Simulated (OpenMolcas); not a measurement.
**Cr²⁺ among point charges: CASSCF levels and susceptibility**

How does a field of 4 point charges split the states of Cr²⁺, and what χT follows?

The numbers are computed with OpenMolcas 26.06 (state-averaged CASSCF, spin-orbit coupling by RASSI with atomic mean-field integrals), except any that are marked as measured or tabulated.

1 further run of the same task is left out (set aside as unsound or not needed).

## Step 1: The atom as given

```
Species                           : Cr²⁺ (chromium, Z = 24, 22 electrons)
Basis                             : ANO-RCC-VDZP [5s4p2d1f], 34 functions
Scalar Hamiltonian                : DKH2, point nucleus
Inactive shells                   : 1s 2s 2p 3s 3p
Active space                      : 4 electrons in 5 orbitals (3d)
Some configurations of this space : 3d4
Orbitals                          : optimised for each spin and parity, averaged over all roots
```

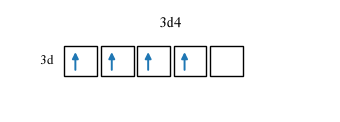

Occupation of the outer shells (arrows by Hund's rule).

The ion sits among 4 point charges of -2 e arranged as a square (D4h), 1.87 Å from the ion.

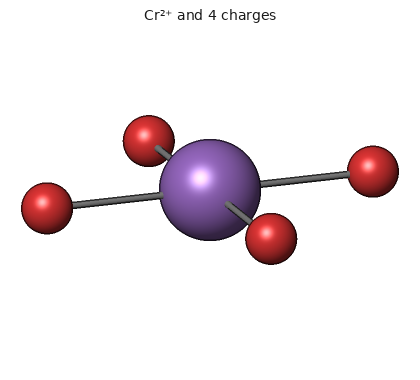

The ion and the point charges (red).

The work runs as a chain of OpenMolcas steps in one folder; each step below is one input file. Labels, J, g values, rates, χT and fits are worked out afterwards by a script from the matrices that RASSI stores. The input lists half of the charges; inversion (Group=XYZ) makes the rest.

## Step 2: GATEWAY and SEWARD: basis and integrals

a.inp reads:

```
&GATEWAY
Coord
1

Cr 0.0 0.0 0.0
Basis=ANO-RCC-VDZP
Group=XYZ
NoMove
AngMom=0.0 0.0 0.0
AMFI
XField
2 Angstrom 0
1.870000 0.000000 0.000000 -2.000000
0.000000 1.870000 0.000000 -2.000000
&SEWARD
```

On the command line:

```
> OMP_NUM_THREADS=1 MOLCAS_MEM=1689 MOLCAS_PROJECT=a pymolcas a.inp > a.log
```

Output:

```text
Basis set label: CR.ANO-RCC...5S4P2D1F.

      Electronic valence basis set:
      ------------------
      Associated Effective Charge  24.000000 au
      Associated Actual Charge     24.000000 au
      Nuclear Model: Point charge

      Shell  nPrim  nBasis  Cartesian Spherical Contaminant
         s      21       5        X
         p      15       4        X
         d      10       2                 X
         f       6       1                 X
                  Relativistic Douglas-Kroll-Hess integrals:
                    - DKH order of Hamiltonian: 2
                    - DKH order of Properties : 0
                  Atomic mean-field integrals
```

## Step 3: CASSCF: quintets of even parity, 5 roots

a.inp reads:

```
&RASSCF
FileOrb=start.orb
Symmetry=1
Spin=5
nActEl=4 0 0
Inactive=3 6
Ras2=5 0
CIRoot=5 5 1
SDav=5
CIMx=300
Iter=120 100
PrWF=0.3
OrbListing=Nothing
MaxOrb=0
>>> COPY $Project.JobIph JOB001
```

On the command line:

```
> OMP_NUM_THREADS=1 MOLCAS_MEM=1689 MOLCAS_PROJECT=a pymolcas a.inp > a.log
```

start.orb holds the contracted functions of the basis, ordered by shell, or the orbitals of the step before.

Output, cut to the lines that bear on the results:

```text
[...]
      Number of active orbitals                  5
[...]
      Spin quantum number                      2.0
[...]
      Active orbitals                            5   0
[...]
      Number of CSFs                             5
      Number of root(s) required                 5
[...]
      Convergence after 11 iterations
[...]
      Natural orbitals and occupation numbers for root  1
      sym 1:   0.000000   1.000000   1.000000   1.000000   1.000000
      Natural orbitals and occupation numbers for root  2
      sym 1:  -0.000000   1.000000   1.000000   1.000000   1.000000
      Natural orbitals and occupation numbers for root  3
      sym 1:   1.000000   1.000000   1.000000  -0.000000   1.000000
::    RASSCF root number  1 Total energy:  -1053.54247435
::    RASSCF root number  2 Total energy:  -1053.51257248
::    RASSCF root number  3 Total energy:  -1053.44281066
::    RASSCF root number  4 Total energy:  -1053.44281066
::    RASSCF root number  5 Total energy:  -1053.37065660
```

## Step 4: CASSCF: triplets of even parity, 45 roots

a.inp reads:

```
&RASSCF
FileOrb=start.orb
Symmetry=1
Spin=3
nActEl=4 0 0
Inactive=3 6
Ras2=5 0
CIRoot=45 45 1
SDav=45
CIMx=300
Iter=120 100
PrWF=0.3
OrbListing=Nothing
MaxOrb=0
>>> COPY $Project.JobIph JOB002
```

Output, cut to the lines that bear on the results:

```text
[...]
      Number of active orbitals                  5
[...]
      Spin quantum number                      1.0
[...]
      Active orbitals                            5   0
[...]
      Number of CSFs                            45
      Number of root(s) required                45
[...]
      Convergence after  9 iterations
[...]
      Natural orbitals and occupation numbers for root  1
      sym 1:   0.863580   0.170431   1.949330   0.872002   0.144657
      Natural orbitals and occupation numbers for root  2
      sym 1:   0.863580   0.170431   1.949330   0.872002   0.144657
      Natural orbitals and occupation numbers for root  3
      sym 1:   0.897869   0.897869   1.895821   0.185529   0.122912
::    RASSCF root number  1 Total energy:  -1053.46671072
::    RASSCF root number  2 Total energy:  -1053.46671072
::    RASSCF root number  3 Total energy:  -1053.46551074
[...]
::    RASSCF root number 27 Total energy:  -1053.32841997
::    RASSCF root number 28 Total energy:  -1053.32841997
::    RASSCF root number 29 Total energy:  -1053.32183913
::    RASSCF root number 30 Total energy:  -1053.32183913
```

## Step 5: Reference wave functions, singlets of even parity, 50 roots

a.inp reads:

```
&RASSCF
FileOrb=start.orb
Symmetry=1
Spin=1
nActEl=4 0 0
Inactive=3 6
Ras2=5 0
CIRoot=50 50 1
SDav=50
CIMx=300
Iter=120 100
PrWF=0.3
OrbListing=Nothing
MaxOrb=0
>>> COPY $Project.JobIph JOB003
```

On the command line:

```
> OMP_NUM_THREADS=1 MOLCAS_MEM=1689 MOLCAS_PROJECT=a pymolcas a.inp > a.log
```

Output, cut to the lines that bear on the results:

```text
[...]
      Number of active orbitals                  5
[...]
      Spin quantum number                      0.0
[...]
      Active orbitals                            5   0
[...]
      Number of CSFs                            50
      Number of root(s) required                50
[...]
      Convergence after  9 iterations
[...]
      Natural orbitals and occupation numbers for root  1
      sym 1:   0.872905   1.547701   0.872906   0.579219   0.127269
      Natural orbitals and occupation numbers for root  2
      sym 1:   0.988442   1.573198   0.988442   0.391477   0.058441
      Natural orbitals and occupation numbers for root  3
      sym 1:   1.251617   0.764300   1.386736   0.533225   0.064122
::    RASSCF root number  1 Total energy:  -1053.42046816
::    RASSCF root number  2 Total energy:  -1053.41778284
::    RASSCF root number  3 Total energy:  -1053.41628381
[...]
::    RASSCF root number 27 Total energy:  -1053.27031812
::    RASSCF root number 28 Total energy:  -1053.27031812
::    RASSCF root number 29 Total energy:  -1053.26920494
::    RASSCF root number 30 Total energy:  -1053.26920494
```

## Step 6: RASSI: spin-orbit coupling between the states

a.inp reads:

```
&RASSI
NrOfJobIphs=3 5 45 50
1 2 3 4 5
1 2 3 4 5 6 7 8 9 10 11 12 13 14 15 16 17 18 19 20 21 22 23 24 25 26 27
28 29 30 31 32 33 34 35 36 37 38 39 40 41 42 43 44 45
1 2 3 4 5 6 7 8 9 10 11 12 13 14 15 16 17 18 19 20 21 22 23 24 25 26 27
28 29 30 31 32 33 34 35 36 37 38 39 40 41 42 43 44 45 46 47 48 49 50
IphNames
JOB001
JOB002
JOB003
EJob
SpinOrbit
DIPRint=1.0
SOCoupling=1000.0
Subsets=2
Property=9
'ANGMOM' 1 'ANGMOM' 2 'ANGMOM' 3 'MLTPL  1' 1 'MLTPL  1' 2 'MLTPL  1' 3
'AMFI' 1 'AMFI' 2 'AMFI' 3
SOProperty=3
'ANGMOM' 1 'ANGMOM' 2 'ANGMOM' 3
```

Output:

```text
SPIN-FREE ENERGIES:
  (Shifted by EMIN (a.u.) =      -1053.5424743497)

 SF State       Relative EMIN(au)   Rel lowest level(eV)    D:o, cm**(-1)      L_eff

     1             0.0000000000        0.0000000000              0.0000         2.0
     2             0.0299018711        0.8136713642           6562.7021         2.0
     6             0.0757636263        2.0616332986          16628.1940         3.6
     7             0.0757636263        2.0616332986          16628.1940         3.6
     8             0.0769636124        2.0942865845          16891.5605         3.4
     9             0.0812081789        2.2097871221          17823.1351         4.0
    10             0.0956661840        2.6032094827          20996.3005         2.8
    11             0.0956661840        2.6032094827          20996.3005         2.8
     3             0.0996636897        2.7119871564          21873.6516         1.8
     4             0.0996636897        2.7119871564          21873.6516         1.8
    12             0.1046187582        2.8468214372          22961.1634         3.8
    13             0.1046187582        2.8468214372          22961.1634         3.8
    14             0.1053452579        2.8665905029          23120.6117         3.8
    15             0.1068015675        2.9062187037          23440.2346         4.1
    16             0.1113896474        3.0310667185          24447.2018         2.9
    17             0.1119333758        3.0458623227          24566.5364         4.0
    51             0.1220061877        3.3199574972          26777.2631         4.4
    52             0.1246915106        3.3930288554          27366.6233         4.8
    53             0.1261905414        3.4338195630          27695.6226         5.0
    54             0.1261905422        3.4338195839          27695.6227         5.0
    55             0.1273817597        3.4662342626          27957.0647         4.0
    18             0.1364152023        3.7120467588          29939.6762         2.6
    19             0.1366094770        3.7173332432          29982.3146         2.8
    56             0.1366966692        3.7197058651          30001.4511         3.2
    57             0.1366966692        3.7197058651          30001.4511         3.2
    20             0.1477091786        4.0193715109          32418.4175         3.2
    58             0.1479791439        4.0267176416          32477.6681         3.6
    59             0.1488641132        4.0507988814          32671.8964         3.4
    60             0.1493474029        4.0639498647          32777.9662         4.0
    22             0.1623505004        4.4177821728          35631.8162         3.4
    21             0.1623505004        4.4177821728          35631.8162         3.4
    61             0.1635846152        4.4513641475          35902.6731         4.8
    62             0.1635846161        4.4513641737          35902.6733         4.8
    23             0.1639258904        4.4606507189          35977.5744         3.3
    24             0.1674622555        4.5568801151          36753.7168         3.9
    63             0.1686095666        4.5881000402          37005.5225         4.1
     5             0.1718177507        4.6753991777          37709.6375         1.6
    26             0.1729586130        4.7064436233          37960.0278         3.9
    25             0.1729586130        4.7064436233          37960.0278         3.9
    64             0.1769433232        4.8148731126          38834.5706         3.6
Eigenvalues of complex Hamiltonian:
   -----------------------------------
  (Shifted by EMIN (a.u.) =      -1053.5424743497)

 SO State       Relative EMIN(au)   Rel lowest level(eV)    D:o, cm**(-1)     J-value

     1            -0.0000914191        0.0000000000              0.0000         1.5
     2            -0.0000913986        0.0000005568              0.0045         1.5
     3            -0.0000485575        0.0011663213              9.4070         2.2
     4            -0.0000485575        0.0011663213              9.4070         2.2
     5            -0.0000342490        0.0015556759             12.5474         2.4
     6             0.0298543617        0.8148662065           6572.3392         2.4
     7             0.0298707760        0.8153128633           6575.9417         2.2
     8             0.0298707760        0.8153128633           6575.9417         2.2
     9             0.0299198914        0.8166493610           6586.7213         1.6
    10             0.0299199235        0.8166502329           6586.7283         1.6
    11             0.0743799564        2.0264693631          16344.5777         2.6
    12             0.0744081158        2.0272356189          16350.7580         2.7
    13             0.0756271196        2.0604064002          16618.2983         2.7
    14             0.0756271196        2.0604064002          16618.2983         2.7
    15             0.0763817190        2.0809400980          16783.9138         2.8
    16             0.0769965077        2.0976693491          16918.8443         3.6
    17             0.0769965077        2.0976693491          16918.8443         3.6
    18             0.0770155394        2.0981872298          16923.0213         2.7
    19             0.0774608658        2.1103051774          17020.7591         3.5
    20             0.0811344645        2.2102688899          17827.0208         3.7
    21             0.0811344645        2.2102688899          17827.0208         3.7
    22             0.0811838700        2.2116132822          17837.8641         3.8
    23             0.0950579991        2.5891475673          20882.8835         2.8
    24             0.0950744854        2.5895961830          20886.5018         2.8
    25             0.0956097929        2.6041626433          21003.9882         2.9
    26             0.0956097929        2.6041626433          21003.9882         2.9
    27             0.0960812689        2.6169921576          21107.4652         2.7
    28             0.0961636919        2.6192350028          21125.5550         2.7
    29             0.0989701578        2.6956028304          21741.5031         2.0
    30             0.0989701578        2.6956028304          21741.5031         2.0
    31             0.0992600096        2.7034900988          21805.1182         2.5
    32             0.0993637915        2.7063141490          21827.8957         2.6
    33             0.0996280045        2.7135037510          21885.8837         2.7
    34             0.0996280045        2.7135037510          21885.8837         2.7
    35             0.0999139948        2.7212859420          21948.6513         2.6
    36             0.0999163503        2.7213500406          21949.1683         2.5
    37             0.1001757669        2.7284091257          22006.1037         2.0
    38             0.1001757669        2.7284091257          22006.1037         2.0
    39             0.1043361511        2.8416189460          22919.2025         3.6
    40             0.1043522701        2.8420575674          22922.7402         3.6
    41             0.1045125490        2.8464189778          22957.9173         3.7
Weights of the five most important spin-orbit-free states for each spin-orbit state.

 SO State  Total energy (au)           Spin-free states, spin, and weights
 -------------------------------------------------------------------------------------------------------
    1        -0.000091       1 2.0  0.9977    2 2.0  0.0019    6 1.0  0.0001    7 1.0  0.0001   10 1.0  0.0000
    2        -0.000091       1 2.0  0.9977    2 2.0  0.0019    6 1.0  0.0001    7 1.0  0.0001   11 1.0  0.0000
    3        -0.000049       1 2.0  0.9992    2 2.0  0.0005   18 1.0  0.0001    6 1.0  0.0000    7 1.0  0.0000
    4        -0.000049       1 2.0  0.9992    2 2.0  0.0005   18 1.0  0.0001    7 1.0  0.0000    6 1.0  0.0000
    5        -0.000034       1 2.0  0.9997   18 1.0  0.0001    3 2.0  0.0000    4 2.0  0.0000    7 1.0  0.0000
    6         0.029854       2 2.0  0.9994   16 1.0  0.0003    4 2.0  0.0001    3 2.0  0.0001   11 1.0  0.0000
    7         0.029871       2 2.0  0.9990    1 2.0  0.0005   16 1.0  0.0002   11 1.0  0.0001   10 1.0  0.0001
    8         0.029871       2 2.0  0.9990    1 2.0  0.0005   16 1.0  0.0002   10 1.0  0.0001   11 1.0  0.0001
    9         0.029920       2 2.0  0.9976    1 2.0  0.0019   10 1.0  0.0001   11 1.0  0.0001   13 1.0  0.0000
   10         0.029920       2 2.0  0.9976    1 2.0  0.0019   10 1.0  0.0001   11 1.0  0.0001   13 1.0  0.0000
   11         0.074380       6 1.0  0.4977    7 1.0  0.4977    9 1.0  0.0030   55 0.0  0.0005   13 1.0  0.0004
   12         0.074408       7 1.0  0.4992    6 1.0  0.4992   13 1.0  0.0005   12 1.0  0.0005   59 0.0  0.0002
```

These steps: 40 s of run time, 1 thread of Intel Xeon Platinum 8488C (Sapphire Rapids), shared host.

States without spin-orbit coupling:

```csv
state,degeneracy,E (cm-1),free-ion L (%)
5B1,1,0,D (100)
5B2,1,6563,D (100)
3E,2,16628,G (41)
3A2,1,16892,H (45)
triplet,1,17823,G (51)
3E,2,20996,F (36)
5E,2,21874,D (100)
3E,2,22961,H (51)
3A2,1,23121,G (40)
3A1,1,23440,G (54)
3B1,1,24447,F (52)
triplet,1,24567,G (51)
singlet,1,26777,I (46)
singlet,1,27367,I (60)
1E,2,27696,I (65)
1B2,1,27957,G (33)
3B2,1,29940,F (67)
3A2,1,29982,P (38)
1E,2,30001,D (34)
3A1,1,32418,G (51)
1A1,1,32478,G (82)
1B1,1,32672,D (30)
1A2,1,32778,G (78)
3E,2,35632,H (37)
```

With spin-orbit coupling:

```csv
E (cm-1),Degeneracy,Label,2S+1,g
0.0,2,,5,0.00 0.00 7.66
9.4,2,E,5,0.00 0.00 3.83
12.5,1,B1,5,
6572,1,B2,5,
6576,2,E,5,0.00 0.00 4.18
6587,2,,5,0.00 0.00 8.36
16345,1,B2,3,
16351,1,B1,3,
16618,2,E,3,0.00 0.00 3.90
16784,1,A1,3,
16919,2,E,3,0.00 0.00 3.32
16923,1,A2,3,
17021,1,A1,3,
17827,2,E,3,0.00 0.00 3.68
17838,1,,3,
20883,1,B2,3,
20887,1,B1,3,
21004,2,E,3,0.00 0.00 1.90
21107,1,A1,3,
21126,1,A2,3,
21742,2,E,5,0.00 0.00 5.91
21805,1,A1,5,
21828,1,A2,5,
21886,2,E,5,0.00 0.00 2.02
```

The table of states holds 24 of 76 computed; the rest, higher up, is left out. Principal g values are given for doublets only; a zero marks a field direction without first-order Zeeman splitting.

Powder χT (cm³ K/mol): 2.13 at 2 K, 2.48 at 5 K, 2.73 at 10 K, 2.85 at 20 K, 2.90 at 50 K, 2.91 at 100 K, 2.92 at 150 K, 2.93 at 200 K, 2.94 at 250 K, 2.94 at 300 K.

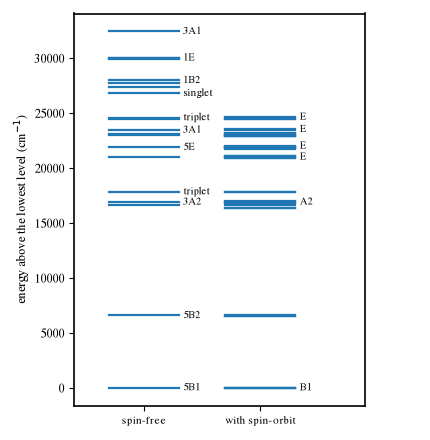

The states in the field without (left) and with (right) spin-orbit coupling.

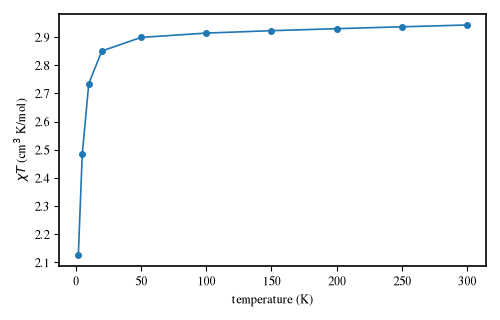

χT against temperature.

Orbitals of the lowest block (energies include the constant potential of the surroundings):

```csv
shell,space,energy (hartree),mean occupation,⟨r²⟩ (bohr²)
1s,inactive,-220.7291,2.000,0.00539
2s,inactive,-25.2954,2.000,0.100
2p,inactive,-20.9316,6.000,0.0824
3s,inactive,-2.0457,2.000,0.926
3p,inactive,-0.7494,6.000,1.07
3d,RAS2,,4.000,2.74
```

## Step 7: Outcome

| quantity | value |
| --- | --- |
| method | CASSCF |
| spin-free ground state | 5B1, 1-fold in its orbital part |
| first state of the same spin within the active space | 5B2 at 6560 cm⁻¹ |
| lowest level | 2-fold, g = 0.00, 0.00, 7.66 |
| next level | 9.4 cm⁻¹ |
| χT at 300 K | 2.94 cm³ K/mol |
| effective moment at 300 K | 4.85 μB |

What this shows: The spin-free ground state (5B1) comes to 100 % from free-ion D terms and keeps the highest spin of the shell. χT at 300 K is 2.94, against 3.01 cm³ K/mol for the spin alone; near agreement at one temperature doesn't show that the orbital moment is quenched. An active space of the d shell alone favours high spin; real ions in strong fields can be low spin. The field of point charges can differ much from that of real complexes. With metal d orbitals alone active, the gaps between spin states are rough; where two lie within a few thousand cm-1, their order is open. Point charges carry no covalency, so the field is a model and not that of real ligands.
